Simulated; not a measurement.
# C4H9Al: one molecule under many settings

Aim: run C4H9Al under a spread of inputs, and see what each costs and gives.

Program: an electronic-structure code, Gaussian basis. Level of theory: the settings change from run to run. These are calculated values, not measurements.

### 1 The relaxed structure

The structure was relaxed beforehand with PBE0-D4 in a triple-zeta def2 set.

SMILES `C=C[CH2][AlH][CH3]`, 14 atoms, charge 0, spin multiplicity 1.

Atoms are counted from 1 here; the program's logs count them from 0.

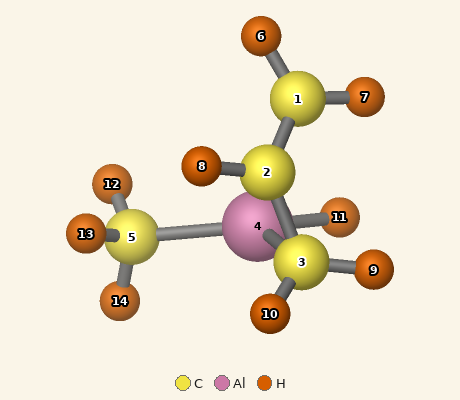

The structure; carbon yellow, aluminium pink, hydrogen orange; atoms are numbered from 1 in the order of the file.

As a file:

```xyz
14
charge 0, multiplicity 1
C    -0.7806    1.2105   -1.1244
C    -0.1318    0.0291   -1.3670
C    -0.5840   -1.2690   -0.9416
Al   -0.3735   -0.1773    0.7886
C     1.3543    0.0199    1.6810
H    -0.2922    2.1550   -1.3233
H    -1.8448    1.2381   -0.9127
H     0.9185    0.1035   -1.6477
H    -1.6522   -1.4656   -1.0057
H     0.0423   -2.1127   -1.2032
H    -1.7850    0.0722    1.4634
H     1.4444    0.9926    2.1731
H     2.1957   -0.0835    0.9904
H     1.4761   -0.7420    2.4578
```

### 2 wPBEh/ANO-RCC-VTZP

in.yaml reads:

```yaml
crystal:
  periodic: [false, false, false]
  atoms:
    - {symbol: C, position_ang: [-0.780615, 1.210464, -1.124415]}
    - {symbol: C, position_ang: [-0.131759, 0.029075, -1.366990]}
    - {symbol: C, position_ang: [-0.583999, -1.269012, -0.941594]}
    - {symbol: Al, position_ang: [-0.373489, -0.177289, 0.788564]}
    - {symbol: C, position_ang: [1.354311, 0.019919, 1.680995]}
    - {symbol: H, position_ang: [-0.292205, 2.154981, -1.323257]}
    - {symbol: H, position_ang: [-1.844820, 1.238135, -0.912679]}
    - {symbol: H, position_ang: [0.918503, 0.103522, -1.647720]}
    - {symbol: H, position_ang: [-1.652229, -1.465582, -1.005673]}
    - {symbol: H, position_ang: [0.042268, -2.112662, -1.203216]}
    - {symbol: H, position_ang: [-1.785010, 0.072171, 1.463429]}
    - {symbol: H, position_ang: [1.444361, 0.992551, 2.173092]}
    - {symbol: H, position_ang: [2.195717, -0.083550, 0.990448]}
    - {symbol: H, position_ang: [1.476066, -0.742022, 2.457816]}
basis:
  gaussian: {orbitals: ANO-RCC-VTZP}
hamiltonian: {xc: {name: wPBEh}}
output: {forces: true}
```

The run is started by

```
$ dft run in.yaml --threads 4 --pin off --events-out ev --progress --plain --max-ram 10444MiB
```

The program printed, cut to the lines that bear on the results:

```text
Functional definition: wPBEh
  name "wPBEh"
  cite "Heyd, Scuseria & Ernzerhof, J. Chem. Phys. 118, 8207 (2003) doi:10.1063/1.1564060"
  cite "Krukau, Vydrov, Izmaylov & Scuseria, J. Chem. Phys. 125, 224106 (2006) doi:10.1063/1.2404663"
  cite "Heyd & Scuseria, J. Chem. Phys. 120, 7274 (2004) doi:10.1063/1.1668634"
  cite "Ernzerhof & Perdew, J. Chem. Phys. 109, 3313 (1998) doi:10.1063/1.476928"
  cite "Perdew, Burke & Ernzerhof, Phys. Rev. Lett. 77, 3865 (1996) doi:10.1103/PhysRevLett.77.3865"
  parent pbe
[...]
1810 factors; their error is unknown
159 factors; integrals over basis functions are off by at most 6.7e-7 eV
[...]
mean field -10899.35055520 eV, -400.5437450585 hartree, gradient 3.5e-5 eV, S^2 0.000000; 0 other end points of the search recorded, 0 dependent functions left out
[...]
reference -10899.35062767 eV, -400.5437477217 hartree; 23, 23 occupied and 257, 257 virtual orbitals, 1810 factors
Total energy: -10899.35062767 eV, -400.5437477217 hartree
Relativity: scalar
Atom 0 at    -0.780615     1.210464    -1.124415 Å, force    -0.008138     0.007194    -0.005486 eV/Å
Atom 1 at    -0.131759     0.029075    -1.366990 Å, force     0.020274     0.025594     0.001136 eV/Å
Atom 2 at    -0.583999    -1.269012    -0.941594 Å, force    -0.014207    -0.026553    -0.021160 eV/Å
Atom 3 at    -0.373489    -0.177289     0.788564 Å, force    -0.022824     0.004058     0.000951 eV/Å
Atom 4 at     1.354311     0.019919     1.680995 Å, force     0.028315     0.001705     0.030263 eV/Å
Atom 5 at    -0.292205     2.154981    -1.323257 Å, force    -0.024783    -0.041345     0.006024 eV/Å
Atom 6 at    -1.844820     1.238135    -0.912679 Å, force     0.048539     0.003598    -0.012771 eV/Å
Atom 7 at     0.918503     0.103522    -1.647720 Å, force    -0.049664    -0.002956     0.007548 eV/Å
Atom 8 at    -1.652229    -1.465582    -1.005673 Å, force     0.044478     0.002167    -0.000644 eV/Å
Atom 9 at     0.042268    -2.112662    -1.203216 Å, force    -0.028851     0.031543     0.010329 eV/Å
Atom 10 at    -1.785010     0.072171     1.463429 Å, force     0.028348    -0.003849    -0.007868 eV/Å
Atom 11 at     1.444361     0.992551     2.173092 Å, force     0.003631    -0.035462    -0.014098 eV/Å
Atom 12 at     2.195717    -0.083550     0.990448 Å, force    -0.026727     0.004586     0.030591 eV/Å
Atom 13 at     1.476066    -0.742022     2.457816 Å, force     0.001608     0.029720    -0.024816 eV/Å
Dipole moment:     0.146204     0.011673    -0.225471 e Å
```

Run time: 11 s. Hardware: 4 threads of Intel Xeon Platinum 8488C, shared host; peak memory 1.4 GiB.

Largest force 0.050 eV/Å, dipole 1.29 D.

### 3 PBE/aug-cc-pVTZ

Set apart from the defaults: atoms shaken by 0.15 Å, relativity set to scalar, the search for lower states set to full.

in.yaml reads:

```yaml
crystal:
  periodic: [false, false, false]
  atoms:
    - {symbol: C, position_ang: [-0.647923, 1.177928, -1.213281]}
    - {symbol: C, position_ang: [-0.444394, 0.039799, -1.589315]}
    - {symbol: C, position_ang: [-0.660058, -1.422138, -0.797435]}
    - {symbol: Al, position_ang: [-0.324474, -0.204965, 0.784154]}
    - {symbol: C, position_ang: [1.229838, 0.112977, 1.940083]}
    - {symbol: H, position_ang: [-0.453837, 2.368942, -1.344089]}
    - {symbol: H, position_ang: [-1.978757, 1.287178, -0.786158]}
    - {symbol: H, position_ang: [0.853443, 0.164111, -1.632538]}
    - {symbol: H, position_ang: [-1.300926, -1.305146, -0.821555]}
    - {symbol: H, position_ang: [0.015135, -2.163915, -1.317596]}
    - {symbol: H, position_ang: [-1.788144, 0.281197, 1.472659]}
    - {symbol: H, position_ang: [1.402129, 0.920440, 2.257967]}
    - {symbol: H, position_ang: [2.102651, -0.068514, 1.075102]}
    - {symbol: H, position_ang: [1.438199, -0.704524, 2.455997]}
basis:
  gaussian: {orbitals: aug-cc-pVTZ}
hamiltonian: {xc: {name: PBE}, pseudopotentials: {relativity: scalar}}
scf: {lower_state_search: full}
output: {forces: true}
```

Launched as before.

The program printed, cut to the lines that bear on the results:

```text
Functional definition: PBE
  name "PBE"
  cite "Perdew, Burke & Ernzerhof, Phys. Rev. Lett. 77, 3865 (1996) doi:10.1103/PhysRevLett.77.3865"
  parent pbe
[...]
1716 factors; their error is unknown
[...]
mean field -10880.33571742 eV, -399.8449626586 hartree, gradient 3.1e-5 eV, S^2 0.000000; 0 other end points of the search recorded, 0 dependent functions left out
[...]
reference -10880.33580398 eV, -399.8449658397 hartree; 23, 23 occupied and 418, 418 virtual orbitals, 1716 factors
Total energy: -10880.33580398 eV, -399.8449658397 hartree
Relativity: scalar
Atom 0 at    -0.647923     1.177928    -1.213281 Å, force    -8.794580    12.490716     3.709706 eV/Å
Atom 1 at    -0.444394     0.039799    -1.589315 Å, force     9.437908    -9.258949    -0.193697 eV/Å
Atom 2 at    -0.660058    -1.422138    -0.797435 Å, force    62.933014    -6.646400     0.319205 eV/Å
[...]
Atom 4 at     1.229838     0.112977     1.940083 Å, force    -0.856497    -8.860403   -10.490253 eV/Å
Atom 5 at    -0.453837     2.368942    -1.344089 Å, force     0.611850    -3.202138    -0.126599 eV/Å
Atom 6 at    -1.978757     1.287178    -0.786158 Å, force     2.973517    -0.073734    -0.719265 eV/Å
Atom 7 at     0.853443     0.164111    -1.632538 Å, force    -2.293431    -1.038693    -1.254651 eV/Å
Atom 8 at    -1.300926    -1.305146    -0.821555 Å, force   -63.331683     7.527158    -2.175285 eV/Å
Atom 9 at     0.015135    -2.163915    -1.317596 Å, force    -1.572280     0.560687     0.772754 eV/Å
Atom 10 at    -1.788144     0.281197     1.472659 Å, force     0.625558    -0.354242    -0.480385 eV/Å
Atom 11 at     1.402129     0.920440     2.257967 Å, force     2.259773    11.549230     5.125628 eV/Å
Atom 12 at     2.102651    -0.068514     1.075102 Å, force    -1.570628     0.642837     1.634416 eV/Å
Atom 13 at     1.438199    -0.704524     2.455997 Å, force     0.679968    -3.523839     3.179652 eV/Å
Dipole moment:     0.269078     0.031177    -0.226516 e Å
```

It took 6.5 s on 4 threads of Intel Xeon Platinum 8488C, shared host; peak memory 1.2 GiB.

Largest force 63.815 eV/Å, dipole 1.70 D.

### 4 wB97/aug-cc-pVDZ

Options: atoms shaken by 0.03 Å, the search for lower states set to full.

in.yaml reads:

```yaml
crystal:
  periodic: [false, false, false]
  atoms:
    - {symbol: C, position_ang: [-0.822899, 1.203742, -1.112143]}
    - {symbol: C, position_ang: [-0.152888, 0.041750, -1.388579]}
    - {symbol: C, position_ang: [-0.558958, -1.300199, -0.931099]}
    - {symbol: Al, position_ang: [-0.385139, -0.120892, 0.753478]}
    - {symbol: C, position_ang: [1.350512, 0.068447, 1.653544]}
    - {symbol: H, position_ang: [-0.348987, 2.137260, -1.332506]}
    - {symbol: H, position_ang: [-1.814076, 1.254916, -0.935483]}
    - {symbol: H, position_ang: [0.905344, 0.119473, -1.662410]}
    - {symbol: H, position_ang: [-1.636401, -1.397512, -1.040232]}
    - {symbol: H, position_ang: [0.006897, -2.102206, -1.176443]}
    - {symbol: H, position_ang: [-1.731977, 0.088025, 1.463634]}
    - {symbol: H, position_ang: [1.485351, 0.980882, 2.190385]}
    - {symbol: H, position_ang: [2.163967, -0.091177, 1.008882]}
    - {symbol: H, position_ang: [1.456826, -0.759650, 2.429152]}
basis:
  gaussian: {orbitals: aug-cc-pVDZ}
hamiltonian: {xc: {name: wB97}}
scf: {lower_state_search: full}
output: {forces: true}
```

Launched as before.

The program printed, cut to the lines that bear on the results:

```text
Functional definition: wB97
  name "wB97"
  cite "Chai & Head-Gordon, J. Chem. Phys. 128, 084106 (2008) doi:10.1063/1.2834918"
  cite "Becke, J. Chem. Phys. 107, 8554 (1997) doi:10.1063/1.475007"
[...]
  # The coefficients of nought are those of the uniform gas.
[...]
      + integral(e_c_pw_opposite_spin*poly(b97_u_opposite, 1, cos1, cos2, cos3, cos4))
1834 factors; their error is unknown
1089 factors; integrals over basis functions are off by at most 3.9e-6 eV
[...]
mean field -10889.85104444 eV, -400.1946444771 hartree, gradient 6.8e-5 eV, S^2 0.000000; 0 other end points of the search recorded, 0 dependent functions left out
[...]
reference -10889.85101206 eV, -400.1946432871 hartree; 23, 23 occupied and 177, 177 virtual orbitals, 1834 factors
Total energy: -10889.85101206 eV, -400.1946432871 hartree
[...]
Atom 4 at     1.350512     0.068447     1.653544 Å, force    -1.440391    -1.766179     1.322210 eV/Å
Atom 5 at    -0.348987     2.137260    -1.332506 Å, force     0.443240     0.687990    -0.134381 eV/Å
Atom 6 at    -1.814076     1.254916    -0.935483 Å, force    -3.820032    -0.066330     0.752626 eV/Å
Atom 7 at     0.905344     0.119473    -1.662410 Å, force     0.063467     0.232296    -0.103612 eV/Å
Atom 8 at    -1.636401    -1.397512    -1.040232 Å, force    -0.352228    -0.513467     0.119965 eV/Å
Atom 9 at     0.006897    -2.102206    -1.176443 Å, force     2.035116    -2.695034    -0.950521 eV/Å
Atom 10 at    -1.731977     0.088025     1.463634 Å, force    -0.664859     0.116991     0.242048 eV/Å
Atom 11 at     1.485351     0.980882     2.190385 Å, force     0.151637     1.095238     0.515670 eV/Å
Atom 12 at     2.163967    -0.091177     1.008882 Å, force     1.568259    -0.089428    -1.282731 eV/Å
Atom 13 at     1.456826    -0.759650     2.429152 Å, force    -0.257727     0.755390    -0.657252 eV/Å
Dipole moment:     0.124804     0.058828    -0.286194 e Å
```

It took 5.5 s on 4 threads of Intel Xeon Platinum 8488C, shared host; peak memory 0.62 GiB.

Largest force 4.637 eV/Å, dipole 1.53 D.

### 5 SVWN5/def2-TZVPD

This run has charge -1, multiplicity 2, restricted open-shell orbitals, atoms shaken by 0.08 Å.

in.yaml reads:

```yaml
crystal:
  periodic: [false, false, false]
  atoms:
    - {symbol: C, position_ang: [-0.855536, 1.204410, -1.190939]}
    - {symbol: C, position_ang: [-0.117724, -0.064870, -1.390100]}
    - {symbol: C, position_ang: [-0.497597, -1.234383, -0.914913]}
    - {symbol: Al, position_ang: [-0.382969, -0.096087, 0.878531]}
    - {symbol: C, position_ang: [1.314359, 0.089485, 1.770718]}
    - {symbol: H, position_ang: [-0.238355, 2.158351, -1.250295]}
    - {symbol: H, position_ang: [-1.902632, 1.250033, -1.012350]}
    - {symbol: H, position_ang: [0.967895, 0.182855, -1.729739]}
    - {symbol: H, position_ang: [-1.762554, -1.487401, -1.025386]}
    - {symbol: H, position_ang: [0.121705, -2.078765, -1.351870]}
    - {symbol: H, position_ang: [-1.704286, 0.186680, 1.395186]}
    - {symbol: H, position_ang: [1.440043, 1.031683, 2.155599]}
    - {symbol: H, position_ang: [2.209515, -0.199638, 0.944631]}
    - {symbol: H, position_ang: [1.492383, -0.982858, 2.405021]}
basis:
  gaussian: {orbitals: def2-TZVPD}
total_charge: -1
magnetization: {spin_polarized: false, initial_magnetization: 1}
hamiltonian: {xc: {name: SVWN5}}
output: {forces: true}
```

The command is unchanged.

The program printed, cut to the lines that bear on the results:

```text
Functional definition: SVWN5
  name "SVWN5"
  cite "Dirac, Proc. Camb. Phil. Soc. 26, 376 (1930) doi:10.1017/S0305004100016108"
  cite "Slater, Phys. Rev. 81, 385 (1951) doi:10.1103/PhysRev.81.385"
  cite "Vosko, Wilk & Nusair, Can. J. Phys. 58, 1200 (1980) doi:10.1139/p80-159"
[...]
1419 factors; their error is unknown
[...]
mean field -10821.04108280 eV, -397.6659250278 hartree, gradient 5.1e-6 eV, S^2 0.750000; 10 other end points of the search recorded, 0 dependent functions left out
[...]
reference -10821.04113831 eV, -397.6659270679 hartree; 24, 23 occupied and 248, 249 virtual orbitals, 1419 factors
Total energy: -10821.04113831 eV, -397.6659270679 hartree
Atom 0 at    -0.855536     1.204410    -1.190939 Å, force     3.510547    -1.027370     0.373650 eV/Å
Atom 1 at    -0.117724    -0.064870    -1.390100 Å, force     1.134189     7.617091    -1.564040 eV/Å
[...]
Atom 4 at     1.314359     0.089485     1.770718 Å, force     2.139182    -6.281925    -2.522525 eV/Å
Atom 5 at    -0.238355     2.158351    -1.250295 Å, force    -0.916078    -0.945451    -0.149483 eV/Å
Atom 6 at    -1.902632     1.250033    -1.012350 Å, force    -1.115084     0.014497     0.135996 eV/Å
Atom 7 at     0.967895     0.182855    -1.729739 Å, force    -1.318741    -0.806205     0.491775 eV/Å
Atom 8 at    -1.762554    -1.487401    -1.025386 Å, force     3.000848     0.509532     0.319039 eV/Å
Atom 9 at     0.121705    -2.078765    -1.351870 Å, force    -0.732907     0.372465     0.980462 eV/Å
Atom 10 at    -1.704286     0.186680     1.395186 Å, force    -2.497516     0.403178     1.075124 eV/Å
Atom 11 at     1.440043     1.031683     2.155599 Å, force     0.863708     2.447021     1.775573 eV/Å
Atom 12 at     2.209515    -0.199638     0.944631 Å, force    -2.011570     1.163265     1.635545 eV/Å
Atom 13 at     1.492383    -0.982858     2.405021 Å, force    -0.628516     2.971614    -0.690790 eV/Å
Dipole moment:    -0.171397     0.120316    -0.526019 e Å
```

It took 9.5 s on 4 threads of Intel Xeon Platinum 8488C, shared host; peak memory 1.1 GiB.

Largest force 7.858 eV/Å.

### 6 B2GP-PLYP/aug-cc-pVDZ

Options: finite nuclei.

in.yaml reads:

```yaml
crystal:
  periodic: [false, false, false]
  atoms:
    - {symbol: C, position_ang: [-0.780615, 1.210464, -1.124415]}
    - {symbol: C, position_ang: [-0.131759, 0.029075, -1.366990]}
    - {symbol: C, position_ang: [-0.583999, -1.269012, -0.941594]}
    - {symbol: Al, position_ang: [-0.373489, -0.177289, 0.788564]}
    - {symbol: C, position_ang: [1.354311, 0.019919, 1.680995]}
    - {symbol: H, position_ang: [-0.292205, 2.154981, -1.323257]}
    - {symbol: H, position_ang: [-1.844820, 1.238135, -0.912679]}
    - {symbol: H, position_ang: [0.918503, 0.103522, -1.647720]}
    - {symbol: H, position_ang: [-1.652229, -1.465582, -1.005673]}
    - {symbol: H, position_ang: [0.042268, -2.112662, -1.203216]}
    - {symbol: H, position_ang: [-1.785010, 0.072171, 1.463429]}
    - {symbol: H, position_ang: [1.444361, 0.992551, 2.173092]}
    - {symbol: H, position_ang: [2.195717, -0.083550, 0.990448]}
    - {symbol: H, position_ang: [1.476066, -0.742022, 2.457816]}
basis:
  gaussian: {orbitals: aug-cc-pVDZ, nuclear_model: gaussian}
hamiltonian: {xc: {name: B2GP-PLYP}}
output: {forces: true}
```

The command is unchanged.

The program printed, cut to the lines that bear on the results:

```text
Functional definition: B2GP-PLYP
  name "B2GP-PLYP"
  cite "Karton, Tarnopolsky, Lamère, Schatz & Martin, J. Phys. Chem. A 112, 12868 (2008) doi:10.1021/jp801805p"
  cite "Becke, Phys. Rev. A 38, 3098 (1988) doi:10.1103/PhysRevA.38.3098"
  cite "Lee, Yang & Parr, Phys. Rev. B 37, 785 (1988) doi:10.1103/PhysRevB.37.785"
[...]
1980 factors; integrals over basis functions are off by at most 7.8e-4 eV
[...]
mean field -10873.51013346 eV, -399.5941270749 hartree, gradient 5.7e-6 eV, S^2 0.000000; 0 other end points of the search recorded, 0 dependent functions left out
9 core orbitals not correlated: weight in the atoms' cores, before any rotation towards them, 1.000 or more for the frozen orbitals, at most 0.000 for the correlated occupied ones
reference -10873.51032015 eV, -399.5941339354 hartree; 14, 14 occupied and 177, 177 virtual orbitals, 1980 factors
[...]
Atom 4 at     1.354311     0.019919     1.680995 Å, force     0.003193     0.009846    -0.009779 eV/Å
Atom 5 at    -0.292205     2.154981    -1.323257 Å, force     0.086910     0.159896    -0.044881 eV/Å
Atom 6 at    -1.844820     1.238135    -0.912679 Å, force    -0.168636     0.009014     0.022592 eV/Å
Atom 7 at     0.918503     0.103522    -1.647720 Å, force     0.156140     0.023332    -0.041386 eV/Å
Atom 8 at    -1.652229    -1.465582    -1.005673 Å, force    -0.176667    -0.029958    -0.042864 eV/Å
Atom 9 at     0.042268    -2.112662    -1.203216 Å, force     0.119839    -0.137921    -0.060900 eV/Å
Atom 10 at    -1.785010     0.072171     1.463429 Å, force     0.029593     0.004456    -0.026142 eV/Å
Atom 11 at     1.444361     0.992551     2.173092 Å, force     0.026132     0.172120     0.090940 eV/Å
Atom 12 at     2.195717    -0.083550     0.990448 Å, force     0.156850    -0.014880    -0.111180 eV/Å
Atom 13 at     1.476066    -0.742022     2.457816 Å, force     0.027995    -0.135705     0.138390 eV/Å
Dipole moment:     0.144844     0.019529    -0.226731 e Å
```

Wall time 9.5 s (4 threads of Intel Xeon Platinum 8488C, shared host); peak memory 0.81 GiB.

Largest force 0.514 eV/Å, dipole 1.30 D.

### 7 rPW86-PBE/def2-mTZVP

Set apart from the defaults: atoms shaken by 0.03 Å, the search for lower states set to off.

in.yaml reads:

```yaml
crystal:
  periodic: [false, false, false]
  atoms:
    - {symbol: C, position_ang: [-0.736269, 1.240634, -1.096198]}
    - {symbol: C, position_ang: [-0.107030, 0.059207, -1.345983]}
    - {symbol: C, position_ang: [-0.609710, -1.288058, -0.905417]}
    - {symbol: Al, position_ang: [-0.357859, -0.076500, 0.805353]}
    - {symbol: C, position_ang: [1.309364, 0.042622, 1.694092]}
    - {symbol: H, position_ang: [-0.294674, 2.103884, -1.321819]}
    - {symbol: H, position_ang: [-1.834354, 1.262289, -0.893002]}
    - {symbol: H, position_ang: [0.866846, 0.083793, -1.605299]}
    - {symbol: H, position_ang: [-1.654610, -1.441716, -0.957541]}
    - {symbol: H, position_ang: [0.020043, -2.112296, -1.266569]}
    - {symbol: H, position_ang: [-1.796527, 0.107473, 1.452720]}
    - {symbol: H, position_ang: [1.435077, 0.983745, 2.192713]}
    - {symbol: H, position_ang: [2.166479, -0.071837, 0.994510]}
    - {symbol: H, position_ang: [1.463099, -0.693614, 2.451246]}
basis:
  gaussian: {orbitals: def2-mTZVP}
hamiltonian: {xc: {name: rPW86-PBE}}
scf: {lower_state_search: off}
output: {forces: true}
```

The command is unchanged.

The program printed, cut to the lines that bear on the results:

```text
Functional definition: rPW86-PBE
  name "rPW86-PBE"
  cite "Murray, Lee & Langreth, J. Chem. Theory Comput. 5, 2754 (2009) doi:10.1021/ct900365q"
  cite "Perdew, Burke & Ernzerhof, Phys. Rev. Lett. 77, 3865 (1996) doi:10.1103/PhysRevLett.77.3865"
  parent pbe
[...]
1363 factors; their error is unknown
[...]
mean field -10909.49565399 eV, -400.9165705623 hartree, gradient 2.9e-6 eV, S^2 0.000000; 0 other end points of the search recorded, 0 dependent functions left out
[...]
reference -10909.49578249 eV, -400.9165752847 hartree; 23, 23 occupied and 102, 102 virtual orbitals, 1363 factors
Total energy: -10909.49578249 eV, -400.9165752847 hartree
Atom 0 at    -0.736269     1.240634    -1.096198 Å, force    -2.993659    -2.583726     1.055147 eV/Å
Atom 1 at    -0.107030     0.059207    -1.345983 Å, force    -3.647912    -2.354511     0.885974 eV/Å
[...]
Atom 6 at    -1.834354     1.262289    -0.893002 Å, force     0.813742     0.077865    -0.217972 eV/Å
Atom 7 at     0.866846     0.083793    -1.605299 Å, force     3.405990     0.129662    -0.966200 eV/Å
Atom 8 at    -1.654610    -1.441716    -0.957541 Å, force    -1.148698    -0.254096    -0.136418 eV/Å
Atom 9 at     0.020043    -2.112296    -1.266569 Å, force    -0.277475     0.130097     0.356474 eV/Å
Atom 10 at    -1.796527     0.107473     1.452720 Å, force    -0.013475     0.074819     0.032087 eV/Å
Atom 11 at     1.435077     0.983745     2.192713 Å, force     0.160160     0.854944     0.350659 eV/Å
Atom 12 at     2.166479    -0.071837     0.994510 Å, force    -0.280957     0.105721     0.213073 eV/Å
Atom 13 at     1.463099    -0.693614     2.451246 Å, force    -0.004906    -0.858981     0.722273 eV/Å
Dipole moment:     0.191271     0.094572    -0.221052 e Å
Checks for a lower state left out: stability, starts, cluster_reference, orbital_swaps, neighbouring_geometries, increment
```

Wall time 1.6 s (4 threads of Intel Xeon Platinum 8488C, shared host).

Largest force 4.431 eV/Å, dipole 1.48 D.

(Part 1 of 2 ends here.)
